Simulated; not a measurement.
# AlAs (F-43m): phonons and vibrational spectra, part 2 of 2

Aim: the vibrations of AlAs (F-43m), their spectra, and whether the structure is stable.

DFT PBE, scalar-relativistic, plane waves, PAW.

So far. Step 3 (Relaxing to small forces for the phonons): The forces vanish by symmetry and the pressure is 0.003 GPa, within the tolerances set. The cell now holds 23.50 Å³/atom. The relaxed cell has a = 5.728 Å (conventional setting).

## Step 4: Modes at Γ

The zone centre is the only wavevector solved here; it holds the modes that light can see, as far as symmetry allows. The response to a homogeneous field gives the Born charges and the dielectric tensor.

File input.yaml:

```yaml
crystal:
  lattice:
    - [0.0, 2.8641712015, 2.8641712015]
    - [2.8641712015, 0.0, 2.8641712015]
    - [2.8641712015, 2.8641712015, 0.0]
  atoms:
    - { symbol: Al, position: [0.0, 0.0, 0.0] }
    - { symbol: As, position: [0.25, 0.25, 0.25] }
kpoints:
  mp_grid: { grid: [8, 8, 8] }
hamiltonian:
  xc: pbe
scf:
  occupations: { method: fixed }
output:
  eigenvalues: true
phonons:
  method: dfpt
  dielectric: true
  rigid_motions: translations
```

The run is started by

```
$ dft run input.yaml --threads 4 --pin off --max-ram 7168MiB --backend cpu --events-out ev --progress --plain --runs-dir out
```

Numbers of over 12 decimals in the logs are rounded to 6 here.

What it wrote:

```text
[...]
Crystal: 2 atoms, lattice volume = 46.992 Å³
Basis set: ecut = 420 eV, 941 PW (Γ), exchange–correlation on 60×60×60 points (8 copies of the dense FFT grid, shifted against one another)
Bands: 13, of which v1, the nominal top of the filled ones, is band 9 counted from 1 (8 counted from 0)
Symmetry: 24 space group operations
k-points: 95 of 512 (irreducible under 4 space group operations, time reversal used)
[...]
SCF iter   1: F=—  HF=-5394.615413 eV  |F-HF|=—  |Δ(HF+E_count)|=         —  Δρ=1.78e-3  dr2=2.80e-3  ethr=1.77e-3  ⟨swp⟩=4.9  Hψ=6399  notcnv=0  defer=173
[...]
SCF iter   7: F=-5394.614455 eV  HF=-5394.614455 eV  |F-HF|=1.82e-12  |Δ(HF+E_count)|=   1.07e-9  Δρ=1.69e-7  dr2=6.01e-12  ethr=1.00e-12  ⟨swp⟩=7.2  Hψ=6725  notcnv=0
SCF 1 converged in 7 iterations: F = -5394.614455 eV  dr2 = 6.01e-12
[...]
DFPT response loops at Γ: preconditioner auto → none (the input reference at scf.mixing.eps_inf says where Resta's filter doesn't serve); β = 0.50; Broyden in place of MSR1
── the response to a field inside a basis, on 10×10×10 k-points: an SCF that follows is theirs, and a resumed run solves both again ──
Bands: 10, of which v1, the nominal top of the filled ones, is band 9 counted from 1 (8 counted from 0)
k-points: 110
[...]
Eigensolver: Dense (110 Hₖ)
SCF iter   1: F=—  HF=-5394.614003 eV  |F-HF|=—  |Δ(HF+E_count)|=         —  Δρ=8.87e-5  dr2=3.67e-6  ethr=1.00e-1
[...]
SCF iter   3: F=-5394.614003 eV  HF=-5394.614002 eV  |F-HF|=5.79e-8  |Δ(HF+E_count)|=   2.69e-7  Δρ=1.72e-5  dr2=9.56e-8  ethr=3.07e-9
SCF 1 converged in 3 iterations: F = -5394.614003 eV  dr2 = 9.56e-8
[...]
WARN: field response: ε∞ stands inside a basis, on 10×10×10 points; the force constants stand on the 8×8×8 k-mesh, whose period is 11.01 times the interband length at k = (0.0000, 0.0000, 0.0000), direct gap 1.775 eV, under 14: take them and everything formed from them as unconverged, and compare with a denser kpoints.mp_grid
SCF converged after 7 iterations
Free energy (F): -5394.614455 eV
[...]
Internal energy: -5394.614455 eV  (E = F + TS)
E sigma→0 (E₀):  -5394.614455 eV
Fermi energy:    5.983970 eV
[...]
--- Band table (eV; the first three rows and the last of 95) ---
  k-point 0: bands = [... 5 lower, -5.6845, 5.9840, 5.9840, 5.9840, 7.7593, 10.2254, 10.2254, 10.2254]
  k-point 1: bands = [... 5 lower, -5.5388, 4.5616, 5.8294, 5.8294, 8.5636, 10.4976, 10.4976, 10.5768]
  k-point 2: bands = [... 5 lower, -5.1363, 2.6664, 5.5229, 5.5229, 8.4557, 10.8410, 10.8410, 12.2310]
  k-point 94: bands = [... 5 lower, -3.8067, 1.0010, 2.9482, 3.2868, 10.3003, 11.4482, 11.5679, 12.0097]
--- Phonons (Γ-DFPT): 2 representative perturbations + reference, on 95 of 512 k-points (Σ response iterations 6) ---
  k mesh reduced under 4 symmetry operations, with k and −k counted as one. Each operation leaves every solved perturbation unchanged. A smaller set is not considered because the run solves the response to a homogeneous field
  ASR residual: 1.480e-4 → 0.000e0 eV/Å²; symmetrization residual: 1.326e-6 eV/Å²
  ASR residual per site (eV/Å²): 3.22e-6 1.48e-4
  Γ frequencies (cm⁻¹): 0.00 0.00 0.00 345.51 345.51 345.51
  ε∞ (high-frequency dielectric tensor):
        9.499838    -0.000000     0.000000
       -0.000000     9.499838     0.000000
        0.000000     0.000000     9.499838
  ε⁰ (static dielectric tensor: ions relaxed, cell fixed):
       11.566791    -0.000000     0.000000
       -0.000000    11.566791     0.000000
        0.000000     0.000000    11.566791
  ε⁰ − ε∞ (ionic part):
        2.066953    -0.000000    -0.000000
       -0.000000     2.066953     0.000000
       -0.000000     0.000000     2.066953
  softest optical mode at Γ: 345.51 cm⁻¹; the repairs (sum rule, projections) moved no ω² at Γ by more than (0.79 cm⁻¹)²
  Born effective charges Z* (e; rows j = field, columns β = displacement):
    site 0:
         2.16211   -0.00000   -0.00000
        -0.00000    2.16211    0.00000
        -0.00000    0.00000    2.16211
    site 1:
        -2.16211    0.00000    0.00000
         0.00000   -2.16211   -0.00000
         0.00000   -0.00000   -2.16211
  Z* charge neutrality: 2.224e-4 e pre-enforcement
  solved inside a basis spanned on kpoints, on 10×10×10 k-points transformed towards the longest dipole: ε∞ is read to err by 2.7e-2, Z* by 1.6e-2 e (field_mesh: kpoints solves on kpoints); Z* is corrected for what the basis lacks
  optical modes at Γ without the LO–TO term, one row a degenerate level:
      ω (cm⁻¹)  modes    IR ((D/Å)²/amu)
        345.51      3            16.3100
  optical modes at Γ + LO–TO along q̂ = [1.0000, 0.0000, 0.0000]:
      ω (cm⁻¹)  modes    IR ((D/Å)²/amu)
        345.51      2            10.8733
        381.25      1             5.4367
  optical modes at Γ + LO–TO along q̂ = [0.0000, 1.0000, 0.0000]:
      ω (cm⁻¹)  modes    IR ((D/Å)²/amu)
        345.51      2            10.8733
        381.25      1             5.4367
  optical modes at Γ + LO–TO along q̂ = [0.0000, 0.0000, 1.0000]:
      ω (cm⁻¹)  modes    IR ((D/Å)²/amu)
        345.51      2            10.8733
        381.25      1             5.4367
```

The job ended after 6.8 s (4 threads of AMD EPYC 9R45, shared host; peak memory 0.65 GiB; 24 s of CPU time).

Numbers from this step:

| Quantity | Value |
| --- | --- |
| sum-rule residual before enforcement | 1.48e-4 eV/Å² |
| miss of the charge sum rule | 2.22e-4 e |
| estimated error of the dielectric tensor | 0.02668 |
| estimated error of the Born charges | 0.01585 e |
| point group | -43m |
| highest optical mode at the zone centre (no LO-TO term) | 345.5 cm⁻¹ |
| lowest optical zone-centre mode | 345.5 cm⁻¹ |
| mean high-frequency dielectric constant | 9.500 |
| largest Born charge (third of the trace) | 2.162 e |
| mean static dielectric constant | 11.57 |
| top of the zone-centre spectrum with the field | 381.2 cm⁻¹ |

Without the LO-TO term. Patterns of degenerate modes are one choice out of their space. Modes at Γ, with each element's share of the kinetic energy:

```
mode  frequency (cm⁻¹)  symmetry  Al %  As %
   1               0.0  acoustic    26    74
   2               0.0  acoustic    26    74
   3               0.0  acoustic    26    74
   4             345.5        T2    74    26
   5             345.5        T2    74    26
   6             345.5        T2    74    26
```

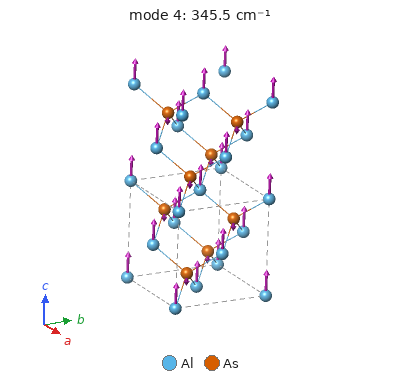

Displacement patterns of mode 4 at Γ; arrows are exaggerated. Bonds to atoms that aren't drawn are left out. 1×1×2 conventional cells are drawn. Some periodic images of atoms are drawn too.

Optical modes at the zone centre, without and with the macroscopic field of the longitudinal modes; each column is sorted by frequency, so a row need not hold one and the same mode. Modes with and without the field, by row:

```
rank among optical modes  no field (cm⁻¹)  q along (1, 0, 0) (cm⁻¹)
                       1            345.5                     345.5
                       2            345.5                     345.5
                       3            345.5                     381.2
```

Born charge (rows field, columns displacement) (e), principal values of the symmetric part by kind of site:

```
atom  atoms with these values    low  middle   high   mean
 Al1                        1   2.16    2.16   2.16   2.16
 As2                        1  -2.16   -2.16  -2.16  -2.16
```

In full for Al1:

```
2.16 0.00 0.00
0.00 2.16 0.00
0.00 0.00 2.16
```

High-frequency dielectric tensor:

```
9.50 0.00 0.00
0.00 9.50 0.00
0.00 0.00 9.50
```

Static dielectric tensor (ions relaxed, fixed cell):

```
11.57  0.00  0.00
 0.00 11.57  0.00
 0.00  0.00 11.57
```

Transverse modes. Infrared lines, with heights relative to the strongest:

```
position (cm⁻¹)  label  relative intensity
            346     T2                 100
```

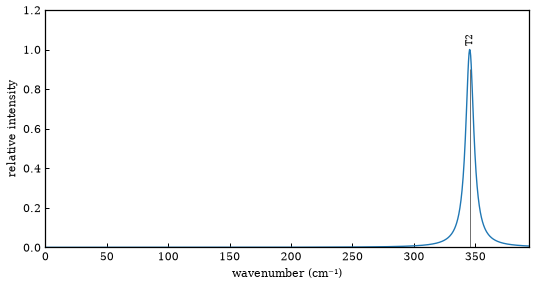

The infrared spectrum, broadened with Lorentzians of width 8 cm⁻¹; bars mark the lines.

Before it was imposed, the acoustic sum rule was missed by 1.5e-4 eV/Å² and the charge sum rule by 2.2e-4 e. Small misses are needed for a sound result but don't prove that mesh and cutoff are converged. The lowest optical mode is real, 346 cm⁻¹.

The log warns of the k mesh: “the force constants stand on the 8×8×8 k-mesh, whose period is 11.01 times the interband length at k = (0.0000, 0.0000, 0.0000), direct gap 1.775 eV, under 14: take them and everything formed from them as unconverged”.

## Step 5: Outcome

```yaml
space_group_after_relaxation_within_0p01_a: F-43m
volume_per_atom: 23.5 Å³
gap_on_the_k_mesh: 1.50 eV
highest_optical_mode_at_the_zone_centre_no_lo_to_term: 346 cm⁻¹
top_of_the_zone_centre_spectrum_with_the_field: 381 cm⁻¹
lowest_optical_zone_centre_mode: 346 cm⁻¹
mean_high_frequency_dielectric_constant: 9.50
mean_static_dielectric_constant: 11.6
largest_born_charge_third_of_the_trace: 2.16 e
imaginary_modes_at_gamma_the_only_wavevector_solved: none
```

What this shows: The structure is stable against zone-centre distortions, since no mode there is imaginary; other wavevectors were not solved, so zone-boundary instabilities are untested. Without the field, the optical modes at Γ form one degenerate level at 346 cm⁻¹. No dispersion was computed. The highest mode in this list at Γ, 345.5 cm⁻¹, is mostly motion of Al (74 % of the kinetic energy). With the macroscopic field of the longitudinal modes the top of the zone-centre spectrum lies at 381 cm⁻¹, against 346 cm⁻¹ without it. Lattice motion raises the mean dielectric constant from 9.500 to 11.57. The strongest infrared line is at 346 cm⁻¹. With the field response the log warns that the k mesh is coarse for the force constants too, so the frequencies may not be converged. These are harmonic frequencies at zero temperature: anharmonic shifts, linewidths and thermal expansion are left out.

[Logs are printed without paths, hosts, clocks, repeated set-up lines and the standing remarks that a program may print on its own settings, such as how far it seeks lower states.]

[Hosts, paths, dates, database ids (printed as entryN), source tags and the programs' standing remarks are cut or masked in the printed files.]
